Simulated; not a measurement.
# The valence band of LiPF6 as photoemission sees it, part 3 of 3

What would valence photoemission of LiPF6 look like, and what sets its shape?

DFT, PBEsol, plane-wave PAW, default files, scalar-relativistic (the session's first sound run).

So far. Step 4 (With LDA): At this level the gap is 8.10 eV on the path. Step 5 (Other settings): The gap on the k-mesh moves by 0.00 eV at most against the base run, and the converged energy is the same to the last digits.

### 6. Other settings

This step: DFT, PBEsol, plane-wave PAW, default files, scalar-relativistic; changed: scf.occupations.method = "methfessel_paxton", scf.occupations.width = 0.001.

Some settings are changed to see whether the read-outs move.

Input file input.yaml:

```yaml
crystal:
  lattice:
    - [2.4012630203, 1.3863698512, 4.1537747338]
    - [-2.4012630203, 1.3863698512, 4.1537747338]
    - [0.0, -2.7727397023, 4.1537747338]
  atoms:
    - { symbol: P, position: [0.0, 0.0, 0.0] }
    - { symbol: F, position: [0.32608429, 0.1169386, 0.7813682] }
    - { symbol: F, position: [0.7813682, 0.32608429, 0.1169386] }
    - { symbol: F, position: [0.1169386, 0.7813682, 0.32608429] }
    - { symbol: F, position: [0.2186318, 0.67391571, 0.8830614] }
    - { symbol: F, position: [0.8830614, 0.2186318, 0.67391571] }
    - { symbol: F, position: [0.67391571, 0.8830614, 0.2186318] }
    - { symbol: Li, position: [0.5, 0.5, 0.5] }
kpoints:
  mp_grid: { grid: [6, 6, 6] }
scf:
  occupations: { method: methfessel_paxton, width: 0.001 }
  n_extra_bands: 20
hamiltonian:
  xc: pbesol
  pseudopotentials: { kind: paw }
output:
  forces: true
  stress: true
  dos:
    projected: true
    de: 0.05
    e_range: [-28, 12]
    nscf_kmesh: { grid: [10, 10, 10] }
```

Run with:

```sh
$ dft run input.yaml --threads 2 --pin off --max-ram 4096MiB --backend cpu --events-out ev --progress --plain --runs-dir out
```

Numbers of over 12 decimals in the logs are rounded to 6 here.

Output:

```text
[...]
Crystal: 8 atoms, lattice volume = 82.968 Å³
Basis set: ecut = 420 eV, 1627 PW (Γ), exchange–correlation on 72×72×72 points (8 copies of the dense FFT grid, shifted against one another)
Bands: 45, of which v1, the nominal top of the filled ones, is band 25 counted from 1 (24 counted from 0)
Symmetry: 6 space group operations
[...]
k-points: 40 of 216
[...]
SCF iter   1: F=—  HF=-5751.223065 eV  |F-HF|=—  |Δ(HF+E_count)|=         —  Δρ=1.46e-2  dr2=9.85e-2  ethr=1.77e-3  ⟨swp⟩=8.0  Hψ=10789  notcnv=0  defer=54
[...]
SCF iter   6: F=-5751.191682 eV  HF=-5751.191682 eV  |F-HF|=2.51e-9  |Δ(HF+E_count)|=   4.71e-7  S|Δr|=    0.00e0  Δρ=3.37e-6  dr2=8.02e-9  ethr=2.00e-10  ⟨swp⟩=11.7  Hψ=10355  notcnv=0
SCF 1 converged in 6 iterations: F = -5751.191682 eV  dr2 = 8.02e-9
[...]
SCF converged after 6 iterations
Stability not checked: this state was not tested for a lower state beside it, because cold or Methfessel-Paxton smearing, or corrected tetrahedra, fill the levels in a way that the test cannot read (fill_not_monotonic; see scf.lower_state_search)
Free energy (F): -5751.191682 eV
[...]
Internal energy: -5751.191682 eV  (E = F + TS)
E sigma→0 (E₀):  -5751.191682 eV
Fermi energy:    4.637576 eV
Step filling:    the computed levels leave a gap of 8.2634 eV = 8263.4 smearing widths at the electron count; against every level under it full and every level over it empty, smearing changes F+E_penalty+E_count by +0.00e0 meV and its σ→0 estimate by +0.00e0 meV
[...]
--- Forces (eV/Å), atoms counted from 1 ---
  atom   1  P      0.00000000     0.00000000    -0.00000000
  atom   2  F      0.06616332     0.07909440     0.06043884
  atom   3  F     -0.10157942     0.01775191     0.06043884
  atom   4  F      0.03541610    -0.09684632     0.06043884
  atom   5  F      0.10157942    -0.01775191    -0.06043884
  atom   6  F     -0.03541610     0.09684632    -0.06043884
  atom   7  F     -0.06616332    -0.07909440    -0.06043884
  atom   8  Li     0.00000000    -0.00000000    -0.00000000
  max |Σ_I F_I| component: 1.05e-30 eV/Å
--- Stress (GPa, compression-positive) ---
        2.988236      -0.000001      -0.000000
        0.000001       2.988236       0.000000
       -0.000000       0.000000       3.290181
  P = ⅓ Tr σ = 3.0889 GPa (30.889 kbar)
--- Band table (eV; the first three rows and the last of 40) ---
  k-point 0: bands = [... 21 lower, -0.1320, 0.1704, 0.5027, 0.5027, 8.7693, 12.6324, 13.3677, 13.7417, ... 16 higher]
  k-point 1: bands = [... 21 lower, -0.1630, 0.2396, 0.4914, 0.5059, 9.0638, 12.4758, 13.6425, 13.7469, ... 16 higher]
  k-point 2: bands = [... 21 lower, -0.1794, 0.3275, 0.4424, 0.4879, 9.6408, 12.4939, 13.6055, 14.3471, ... 16 higher]
  k-point 39: bands = [... 21 lower, -0.1756, 0.1652, 0.4052, 0.4052, 9.9847, 12.4379, 13.4905, 15.1791, ... 16 higher]
```

The job ended after 19 s (2 threads of Arm Neoverse V1, shared host; peak memory 0.53 GiB; 37 s of CPU time).

Numbers from this step:

| Quantity | Value |
| --- | --- |
| Fermi energy | 4.638 eV |

Simulated valence spectra by photon energy, shown to 13 eV, since a deeper line would dwarf them at some energies; the 100 % can be that line's tail at the edge; this run's widths, added to any smearing of the DOS itself: Gaussian 0.15 eV, Lorentzian 0.05 eV plus 0.08 an eV of depth. Intensity against binding energy, zero at the valence-band maximum; values in % of the maximum within 13 eV:

| binding energy (eV) | 100 eV | 150 eV | 1486.7 eV | 5414.7 eV |
| --- | --- | --- | --- | --- |
| 0 | 68.0 | 68.0 | 68.1 | 53.8 |
| 2 | 8.43 | 8.48 | 9.63 | 9.97 |
| 4 | 6.64 | 6.72 | 8.62 | 10.7 |
| 6 | 6.95 | 7.33 | 15.1 | 27.2 |
| 8 | 4.71 | 5.33 | 22.7 | 61.6 |
| 10 | 0.552 | 0.647 | 3.08 | 8.09 |
| 12 | 0.275 | 0.360 | 2.40 | 6.33 |

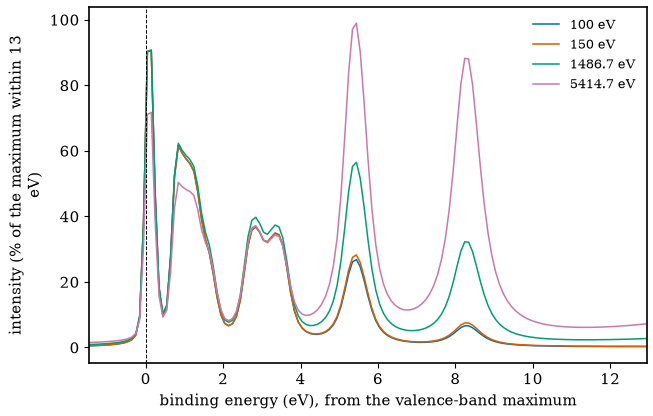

Intensity against binding energy.

Spectra as before, but with a recipe of its own (widths, and in some runs the light), which changes peak heights and what is resolved: Gaussian 0.15 eV, Lorentzian 0.05 eV plus 0.08 times the binding energy, linear light, analyser at 54.7°, Fermi edge at 20 K; some photon energies differ too.

Side by side:

| quantity | this run | base run | difference |
| --- | --- | --- | --- |
| gap on the k-mesh (eV) | 8.2634 | 8.2634 | -3.3e-6 |

The gap on the k-mesh moves by 0.00 eV at most against the base run, and the converged energy is the same to the last digits.

### 7. Summary of results

```
least gap on the mesh and the path                           : 8.26 eV
strongest listed peak within 13 eV of the zero, at 1486.7 eV : 5.4 eV binding, mostly F 2s
PBEsol (25 s on 2 threads)                                   : gap 8.26 eV, highest Al Kα peak within 13 eV at 5.4 eV (F 2s)
r²SCAN (44 s on 2 threads)                                   : gap 9.33 eV, highest Al Kα peak within 13 eV at 8.3 eV (F 2s)
LDA (25 s on 2 threads)                                      : gap 8.10 eV, highest Al Kα peak within 13 eV at 5.4 eV (F 2s)
other settings (19 s on 2 threads)                           : gap 8.26 eV, highest Al Kα peak within 13 eV at 0.1 eV (F 2p)
other settings #2 (19 s on 2 threads)                        : gap 8.26 eV, highest Al Kα peak within 13 eV at 0.1 eV (F 2p)
```

LiPF6 is an insulator or semiconductor at the base level (gap 8.26 eV), and its valence spectrum changes with photon energy as the shells' cross sections do. At 1486.7 eV the valence spectrum has its highest listed peaks within 13 eV at 0.1 eV (F 2p), 1.0 eV (F 2p), 2.9 eV (F 2p), 5.4 eV (F 2s) and 8.3 eV (F 2s), and the deeper F 2s line at 21.3 eV is higher still. The shell named is the one with most of the intensity, cross sections included, not always the one with most states there. In the main run, from 1486.7 eV towards hard X-rays the F 2s share grows by 12 points, as its cross section falls more slowly with photon energy than those of the shells it gains on. With r²SCAN, the gap on the path moves from 8.26 to 9.33 eV. With LDA, the gap on the path moves from 8.26 to 8.10 eV. At 60 eV the area is led by F 2p (89 %), at 8047.8 eV by F 2s (91 %), since cross sections fall faster with photon energy for shells of higher angular momentum. These are Kohn–Sham levels; self-energy shifts and satellites are missing. Each run has its own recipe for the spectra (widths, photon energies, in some runs the light), so peak heights and places can differ between runs for that reason too. The structure comes from a computed Materials Project entry, not from a measurement. Semilocal Kohn–Sham gaps are too small as a rule.

[Logs are printed without paths, hosts, clocks, repeated set-up lines and the standing remarks that a program may print on its own settings, such as how far it seeks lower states.]

[Hosts, paths, dates, database ids (printed as entryN), source tags and the programs' standing remarks are cut or masked in the printed files.]

[Maps of the electrostatic potential energy from the program leave out the sawtooth potential of an applied field or a dipole correction, so their vacuum need not be flat; work functions include it.]

[Peak lists hold at most the 14 tallest peaks of each spectrum; further lines can be left out.]
